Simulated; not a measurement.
# Ionisation energy and size from He to Si

Aim: how ionisation energy and size change along these elements, and how far this level of theory lands from NIST. Each species and its ion are run in their NIST ground configurations.

The numbers are computed with a radial shooting solver on a logarithmic mesh, Libxc functionals (scalar-relativistic Kohn-Sham, PBE, spin-polarised, spherical densities, finite nucleus; open shells are filled with parallel spins first), except any that are marked as measured or tabulated.

**Measured values to compare with.**

NIST Atomic Spectra Database reports: ionisation energy of He 24.5874 eV; ionisation energy of Li 5.39171 eV; ionisation energy of Be 9.3227 eV; ionisation energy of B 8.29802 eV; ionisation energy of C 11.2603 eV; ionisation energy of N 14.5341 eV; ionisation energy of O 13.6181 eV; ionisation energy of F 17.4228 eV.

The runs below are set against these values where they give the same quantity.

## (1) The atom as given

```
species : He, Li, Be, B, C, N, O, F, Ne, Mg, Al, Si
runs    : 24, each species and its next ion
```

In the logs a row gives level, spin channel, occupation and eigenvalue; Etot, Ekin, Encl (electron-nucleus), Eh (Hartree) and Exc are energies, all in hartree; err is the last residual, it the number of iterations.

## (2) He, [He]

The run's settings:

```text
Z 2
configuration [He]
relativity scalar-relativistic
functional pbe,pbe
spin polarised
nucleus finite rms 1.6755 fm
c 137.035999084
```

The log of the run:

```text
1s      1   1.0000          -0.57930929
1s      2   1.0000          -0.57930929
Etot -2.8930739483891053
Ekin 2.8563426401827923
Encl -6.730044505139538
Eh 2.026855309054091
Exc -1.046227392486451
err 7.412876251772663e-10
it 16
```

The top filled level is 1s, -15.764 eV.

From the orbitals of this run (lengths in bohr):

```csv
level,occupation,energy (eV),<r>,outermost maximum (interpolated),90 % within,nodes
1s,2,-15.764,0.9458,0.560,1.74,0
```

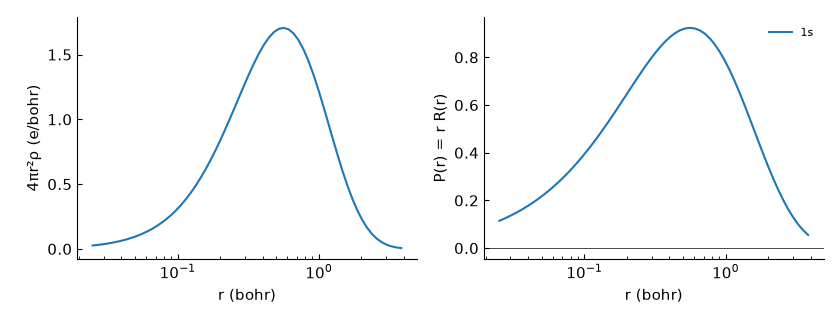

Radial density (left) and radial functions of outer levels (right).

## (3) He⁺, 1s1

Input: that of step 2 with these lines changed.

```diff
@@ -1,3 +1,3 @@
 Z 2
-configuration [He]
+configuration 1s1
 relativity scalar-relativistic
```

The log of the run:

```text
1s      1   1.0000          -1.54496264
Etot -1.9938814642759892
Ekin 1.9881877141237676
Encl -3.9875985924441815
Eh 0.6190359017352379
Exc -0.6135064876908132
err 1.0999736101991595e-09
it 12
```

Ionisation energy of He: 24.468 eV.

## (4) Li, [He] 2s1

The run's settings:

```text
Z 3
configuration [He] 2s1
relativity scalar-relativistic
functional pbe,pbe
spin polarised
nucleus finite rms 2.444 fm
c 137.035999084
```

The log of the run:

```text
1s      1   1.0000          -1.90146111
2s      1   1.0000          -0.11862806
1s      2   1.0000          -1.89314773
2s      2   0.0000          -0.00374274
Etot -7.463006797741533
Ekin 7.418170488519163
Encl -17.130433674691837
Eh 4.051837276875908
Exc -1.802580888444767
err 5.780321916361648e-10
it 21
```

The top filled level is 2s up, -3.228 eV.

## (5) Li⁺, [He]

Input: that of step 4 with these lines changed.

```diff
@@ -1,3 +1,3 @@
 Z 3
-configuration [He] 2s1
+configuration [He]
 relativity scalar-relativistic
```

The log of the run:

```text
1s      1   1.0000          -2.22019462
1s      2   1.0000          -2.22019462
Etot -7.257556973979697
Ekin 7.217548679003433
Encl -16.092858639521438
Eh 3.2791185977649686
Exc -1.6613656112266595
err 1.2341108718527751e-09
it 15
```

Ionisation energy of Li: 5.591 eV.

## (6) Be, [He] 2s2

The run's settings:

```text
Z 4
configuration [He] 2s2
relativity scalar-relativistic
functional pbe,pbe
spin polarised
nucleus finite rms 2.519 fm
c 137.035999084
```

The log of the run:

```text
1s      1   1.0000          -3.90325923
2s      1   1.0000          -0.20615309
1s      2   1.0000          -3.90325923
2s      2   1.0000          -0.20615309
Etot -14.632871251046442
Ekin 14.566694811500998
Encl -33.65034255900004
Eh 7.170524049383239
Exc -2.719747552930642
err 4.033094966727345e-10
it 14
```

The top filled level is 2s, -5.610 eV.

## (7) Be⁺, [He] 2s1

Input: that of step 6 with these lines changed.

```diff
@@ -1,3 +1,3 @@
 Z 4
-configuration [He] 2s2
+configuration [He] 2s1
 relativity scalar-relativistic
```

The log of the run:

```text
1s      1   1.0000          -4.32986308
2s      1   1.0000          -0.53192569
1s      2   1.0000          -4.31110431
2s      2   0.0000          -0.37730803
Etot -14.302186664939073
Ekin 14.25704927420811
Encl -31.8680988385927
Eh 5.829696814174142
Exc -2.520833914728625
err 1.9034661008756135e-09
it 17
```

Ionisation energy of Be: 8.998 eV.

## (8) B, [He] 2s2 2p1

The run's settings:

```text
Z 5
configuration [He] 2s2 2p1
relativity scalar-relativistic
functional pbe,pbe
spin polarised
nucleus finite rms 2.406 fm
c 137.035999084
```

The log of the run:

```text
1s      1   1.0000          -6.63548355
2s      1   1.0000          -0.36407613
2p      1   1.0000          -0.14769569
1s      2   1.0000          -6.62484556
2s      2   1.0000          -0.31992035
2p      2   0.0000          -0.10818823
Etot -24.613000672421023
Ekin 24.530312428184658
Encl -56.916048075811226
Eh 11.5857648953595
Exc -3.813029920153956
err 1.9447233298123794e-10
it 17
```

Highest occupied level: 2p up at -4.019 eV.

## (9) B⁺, [He] 2s2

Input: that of step 8 with these lines changed.

```diff
@@ -1,3 +1,3 @@
 Z 5
-configuration [He] 2s2 2p1
+configuration [He] 2s2
 relativity scalar-relativistic
```

The log of the run:

```text
1s      1   1.0000          -7.11562884
2s      1   1.0000          -0.71701472
1s      2   1.0000          -7.11562884
2s      2   1.0000          -0.71701472
Etot -24.30113803488302
Ekin 24.2359098008328
Encl -54.61309532938054
Eh 9.61970407507566
Exc -3.5436565814109393
err 1.709483783955018e-09
it 13
```

E(B⁺) − E(B) = 8.486 eV.

## (10) C, [He] 2s2 2p2

The run's settings:

```text
Z 6
configuration [He] 2s2 2p2
relativity scalar-relativistic
functional pbe,pbe
spin polarised
nucleus finite rms 2.4702 fm
c 137.035999084
```

The log of the run:

```text
1s      1   1.0000         -10.03790325
2s      1   1.0000          -0.53806854
2p      1   2.0000          -0.22400085
1s      2   1.0000         -10.00811940
2s      2   1.0000          -0.43665672
2p      2   0.0000          -0.13259230
Etot -37.81028626403207
Ekin 37.71673062232844
Encl -88.17688072078218
Eh 17.788469978533136
Exc -5.13860614411147
err 4.399046566948589e-10
it 17
```

The top filled level is 2p up, -6.095 eV.

## (11) C⁺, [He] 2s2 2p1

Input: that of step 10 with these lines changed.

```diff
@@ -1,3 +1,3 @@
 Z 6
-configuration [He] 2s2 2p2
+configuration [He] 2s2 2p1
 relativity scalar-relativistic
```

The log of the run:

```text
1s      1   1.0000         -10.60213389
2s      1   1.0000          -0.97413525
2p      1   1.0000          -0.65143974
1s      2   1.0000         -10.58190500
2s      2   1.0000          -0.90824481
2p      2   0.0000          -0.58837500
Etot -37.38136135855934
Ekin 37.305651755351846
Encl -84.90664012979242
Eh 14.998993791940592
Exc -4.779366776059357
err 6.005109631960716e-10
it 16
```

Ionisation energy of C: 11.672 eV.

## (12) N, [He] 2s2 2p3

The run's settings:

```text
Z 7
configuration [He] 2s2 2p3
relativity scalar-relativistic
functional pbe,pbe
spin polarised
nucleus finite rms 2.5582 fm
c 137.035999084
```

The log of the run:

```text
1s      1   1.0000         -14.11819717
2s      1   1.0000          -0.73045926
2p      1   3.0000          -0.30498155
1s      2   1.0000         -14.06231569
2s      2   1.0000          -0.56240244
2p      2   0.0000          -0.15175570
Etot -54.567782949777495
Ekin 54.473805933663286
Encl -128.41673762262224
Eh 26.088714632688486
Exc -6.713565893507035
err 7.481708490682462e-10
it 18
```

Highest occupied level: 2p up at -8.299 eV.

## (13) N⁺, [He] 2s2 2p2

Input: that of step 12 with these lines changed.

```diff
@@ -1,3 +1,3 @@
 Z 7
-configuration [He] 2s2 2p3
+configuration [He] 2s2 2p2
 relativity scalar-relativistic
```

The log of the run:

```text
1s      1   1.0000         -14.76223285
2s      1   1.0000          -1.24309718
2p      1   2.0000          -0.80965834
1s      2   1.0000         -14.71503024
2s      2   1.0000          -1.10491442
2p      2   0.0000          -0.67563241
Etot -54.02006501198312
Ekin 53.944589256850755
Encl -124.04223994058984
Eh 22.344108317464347
Exc -6.266522645708376
err 4.780020658837753e-10
it 18
```

E(N⁺) − E(N) = 14.904 eV.

## (14) O, [He] 2s2 2p4

The run's settings:

```text
Z 8
configuration [He] 2s2 2p4
relativity scalar-relativistic
functional pbe,pbe
spin polarised
nucleus finite rms 2.6991 fm
c 137.035999084
```

The log of the run:

```text
1s      1   1.0000         -18.91906148
2s      1   1.0000          -0.92667785
2p      1   3.0000          -0.37571216
1s      2   1.0000         -18.87375363
2s      2   1.0000          -0.80730246
2p      2   1.0000          -0.26406794
Etot -75.05758708165517
Ekin 74.95871853051861
Encl -178.1884718501849
Eh 36.51693954319149
Exc -8.344773305180365
err 1.915700556388831e-09
it 17
```

2p down is the highest filled level (-7.186 eV).

## (15) O⁺, [He] 2s2 2p3

Input: that of step 14 with these lines changed.

```diff
@@ -1,3 +1,3 @@
 Z 8
-configuration [He] 2s2 2p4
+configuration [He] 2s2 2p3
 relativity scalar-relativistic
```

The log of the run:

```text
1s      1   1.0000         -19.60171862
2s      1   1.0000          -1.52778238
2p      1   3.0000          -0.96877687
1s      2   1.0000         -19.52170176
2s      2   1.0000          -1.31143808
2p      2   0.0000          -0.75705858
Etot -74.55520182463755
Ekin 74.49565763390459
Encl -173.0054488332881
Eh 31.973783121083095
Exc -8.019193746337127
err 1.6413666514837149e-10
it 18
```

E(O⁺) − E(O) = 13.671 eV.

## (16) F, [He] 2s2 2p5

The run's settings:

```text
Z 9
configuration [He] 2s2 2p5
relativity scalar-relativistic
functional pbe,pbe
spin polarised
nucleus finite rms 2.8976 fm
c 137.035999084
```

The log of the run:

```text
1s      1   1.0000         -24.38749686
2s      1   1.0000          -1.12716441
2p      1   3.0000          -0.43561875
1s      2   1.0000         -24.36144783
2s      2   1.0000          -1.06448628
2p      2   2.0000          -0.37577212
Etot -99.75930420037756
Ekin 99.67829254073865
Encl -238.89478137111166
Eh 49.6891093998692
Exc -10.231924769873753
err 4.739202769108294e-10
it 18
```

The top filled level is 2p down, -10.225 eV.

## (17) F⁺, [He] 2s2 2p4

Input: that of step 16 with these lines changed.

```diff
@@ -1,3 +1,3 @@
 Z 9
-configuration [He] 2s2 2p5
+configuration [He] 2s2 2p4
 relativity scalar-relativistic
```

The log of the run:

```text
1s      1   1.0000         -25.15238551
2s      1   1.0000          -1.79960312
2p      1   3.0000          -1.09904220
1s      2   1.0000         -25.09311237
2s      2   1.0000          -1.65449200
2p      2   1.0000          -0.95418489
Etot -99.10390380717882
Ekin 99.05884996516596
Encl -232.32121629734013
Eh 43.950868573860085
Exc -9.792406048864727
err 3.889299012769354e-10
it 17
```

E(F⁺) − E(F) = 17.834 eV.

## (18) Ne, [Ne]

The run's settings:

```text
Z 10
configuration [Ne]
relativity scalar-relativistic
functional pbe,pbe
spin polarised
nucleus finite rms 3.0055 fm
c 137.035999084
```

The log of the run:

```text
1s      1   1.0000         -30.53149318
2s      1   1.0000          -1.33786216
2p      1   3.0000          -0.49001753
1s      2   1.0000         -30.53149318
2s      2   1.0000          -1.33786216
2p      2   3.0000          -0.49001753
Etot -129.01341936640637
Ekin 128.9806072918188
Encl -311.5067282789539
Eh 65.90352281323823
Exc -12.390821192509492
err 1.697739935662035e-10
it 16
```

2p is the highest filled level (-13.334 eV).

## (19) Ne⁺, [He] 2s2 2p5

Input: that of step 18 with these lines changed.

```diff
@@ -1,3 +1,3 @@
 Z 10
-configuration [Ne]
+configuration [He] 2s2 2p5
 relativity scalar-relativistic
```

The log of the run:

```text
1s      1   1.0000         -31.37424650
2s      1   1.0000          -2.07875648
2p      1   3.0000          -1.22026420
1s      2   1.0000         -31.34189002
2s      2   1.0000          -2.00511981
2p      2   2.0000          -1.14583234
Etot -128.20606269179413
Ekin 128.20707820814823
Encl -303.4245623742687
Eh 58.853858112624316
Exc -11.842436638297976
err 4.786987945981454e-10
it 16
```

E(Ne⁺) − E(Ne) = 21.969 eV.

## (20) Mg, [Ne] 3s2

The run's settings:

```text
Z 12
configuration [Ne] 3s2
relativity scalar-relativistic
functional pbe,pbe
spin polarised
nucleus finite rms 3.057 fm
c 137.035999084
```

The log of the run:

```text
1s      1   1.0000         -46.29127056
2s      1   1.0000          -2.93426483
2p      1   3.0000          -1.71302566
3s      1   1.0000          -0.17292376
1s      2   1.0000         -46.29127056
2s      2   1.0000          -2.93426483
2p      2   3.0000          -1.71302566
3s      2   1.0000          -0.17292376
Etot -200.27973860405396
Ekin 200.51126816967016
Encl -480.387518350876
Eh 95.93343337390743
Exc -16.336921796755576
err 2.319089833030555e-09
it 16
```

3s is the highest filled level (-4.705 eV).

## (21) Mg⁺, [Ne] 3s1

Input: that of step 20 with these lines changed.

```diff
@@ -1,3 +1,3 @@
 Z 12
-configuration [Ne] 3s2
+configuration [Ne] 3s1
 relativity scalar-relativistic
```

The log of the run:

```text
1s      1   1.0000         -46.62785400
2s      1   1.0000          -3.26726868
2p      1   3.0000          -2.04594120
3s      1   1.0000          -0.43795241
1s      2   1.0000         -46.62516950
2s      2   1.0000          -3.26151606
2p      2   3.0000          -2.03968190
3s      2   0.0000          -0.36421520
Etot -199.99958902233965
Ekin 200.24969708532385
Encl -476.2887540863089
Eh 92.2022952606772
Exc -16.162827282031788
err 2.423533073545673e-10
it 20
```

Ionisation energy of Mg: 7.623 eV.

## (22) Al, [Ne] 3s2 3p1

The run's settings:

```text
Z 13
configuration [Ne] 3s2 3p1
relativity scalar-relativistic
functional pbe,pbe
spin polarised
nucleus finite rms 3.061 fm
c 137.035999084
```

The log of the run:

```text
1s      1   1.0000         -55.53103608
2s      1   1.0000          -3.97285506
2p      1   3.0000          -2.55747414
3s      1   1.0000          -0.29567947
3p      1   1.0000          -0.11062107
1s      2   1.0000         -55.52937870
2s      2   1.0000          -3.97083145
2p      2   3.0000          -2.55488799
3s      2   1.0000          -0.26759434
3p      2   0.0000          -0.08170670
Etot -242.6916329296086
Ekin 243.1341719744154
Encl -580.4118511044092
Eh 113.02705302514104
Exc -18.441006824755863
err 2.2634599434899913e-09
it 18
```

The top filled level is 3p up, -3.010 eV.

## (23) Al⁺, [Ne] 3s2

Input: that of step 22 with these lines changed.

```diff
@@ -1,3 +1,3 @@
 Z 13
-configuration [Ne] 3s2 3p1
+configuration [Ne] 3s2
 relativity scalar-relativistic
```

The log of the run:

```text
1s      1   1.0000         -55.84543828
2s      1   1.0000          -4.28138717
2p      1   3.0000          -2.86615051
3s      1   1.0000          -0.54427592
1s      2   1.0000         -55.84543828
2s      2   1.0000          -4.28138717
2p      2   3.0000          -2.86615051
3s      2   1.0000          -0.54427592
Etot -242.47282839434396
Ekin 242.9309306734687
Encl -576.3830342390086
Eh 109.22430311074369
Exc -18.245027939547775
err 4.2073683150093797e-10
it 17
```

E(Al⁺) − E(Al) = 5.954 eV.

## (24) Si, [Ne] 3s2 3p2

The run's settings:

```text
Z 14
configuration [Ne] 3s2 3p2
relativity scalar-relativistic
functional pbe,pbe
spin polarised
nucleus finite rms 3.1224 fm
c 137.035999084
```

The log of the run:

```text
1s      1   1.0000         -65.62406532
2s      1   1.0000          -5.11956809
2p      1   3.0000          -3.50568147
3s      1   1.0000          -0.41799475
3p      1   2.0000          -0.16981294
1s      2   1.0000         -65.61880682
2s      2   1.0000          -5.11370702
2p      2   3.0000          -3.49793331
3s      2   1.0000          -0.35624126
3p      2   0.0000          -0.10993309
Etot -289.8659199765849
Ekin 290.58729379121723
Encl -692.0482087883297
Eh 132.28266246894884
Exc -20.6876674484213
err 9.092290588757416e-10
it 19
```

Highest occupied level: 3p up at -4.621 eV.

## (25) Si⁺, [Ne] 3s2 3p1

Input: that of step 24 with these lines changed.

```diff
@@ -1,3 +1,3 @@
 Z 14
-configuration [Ne] 3s2 3p2
+configuration [Ne] 3s2 3p1
 relativity scalar-relativistic
```

The log of the run:

```text
1s      1   1.0000         -65.98693556
2s      1   1.0000          -5.47522389
2p      1   3.0000          -3.86159610
3s      1   1.0000          -0.71672186
3p      1   1.0000          -0.44520938
1s      2   1.0000         -65.98355237
2s      2   1.0000          -5.47137132
2p      2   3.0000          -3.85651606
3s      2   1.0000          -0.67591954
3p      2   0.0000          -0.40471943
Etot -289.56222836632975
Ekin 290.29984176576204
Encl -687.0236307708435
Eh 127.59071292002511
Exc -20.429152281273385
err 1.7503295830081292e-09
it 17
```

Ionisation energy of Si: 8.264 eV.

## (26) Summary of results

```csv
species,configuration,Δ-SCF (eV),NIST (eV),−ε(HOMO) (eV),its level,widest level,its <r> (bohr)
He,[He],24.468,24.587 (exp.),15.764,1s,1s,0.946
Li,[He] 2s1,5.591,5.392 (exp.),3.228,2s,2s,3.79
Be,[He] 2s2,8.998,9.323 (exp.),5.610,2s,2s,2.60
B,[He] 2s2 2p1,8.486,8.298 (exp.),4.019,2p,2p,2.25
C,[He] 2s2 2p2,11.672,11.260 (exp.),6.095,2p,2p,1.75
N,[He] 2s2 2p3,14.904,14.534 (exp.),8.299,2p,2p,1.43
O,[He] 2s2 2p4,13.671,13.618 (exp.),7.186,2p,2p,1.33
F,[He] 2s2 2p5,17.834,17.423 (exp.),10.225,2p,2p,1.13
Ne,[Ne],21.969,21.565 (exp.),13.334,2p,2p,0.982
Mg,[Ne] 3s2,7.623,7.646 (exp.),4.705,3s,3s,3.15
Al,[Ne] 3s2 3p1,5.954,5.986 (exp.),3.010,3p,3p,3.40
Si,[Ne] 3s2 3p2,8.264,8.152 (exp.),4.621,3p,3p,2.75
```

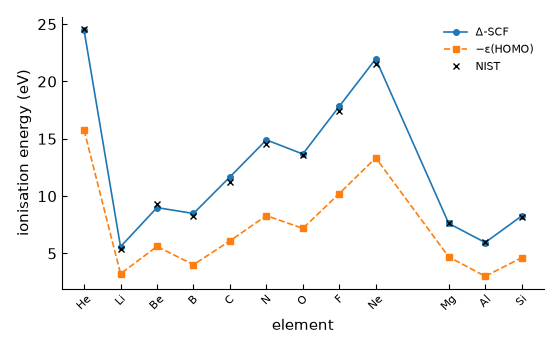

Computed and tabulated ionisation energies along the set.

In words: Reference values: NIST Atomic Spectra Database (exp. measured, semi-emp. semi-empirical, theory a theoretical value adopted there). By these runs, which need not match the measured order, He holds its electron most tightly (24.468 eV) and Li least (5.591 eV); the widest outer orbital is the 2s of Li. Against the measured or semi-empirical entries the Δ-SCF values err by +1.1 % on average (signed), at worst +3.7 % (Li). Elements between those listed are not part of this session, or gave no valid solution. Open shells are spherical and high-spin; term and fine-structure splittings are not resolved.

Timing: 24 timed runs behind this needed 0.02 to 2.7 s of wall time each (median 0.07 s), on one thread (processor not recorded).
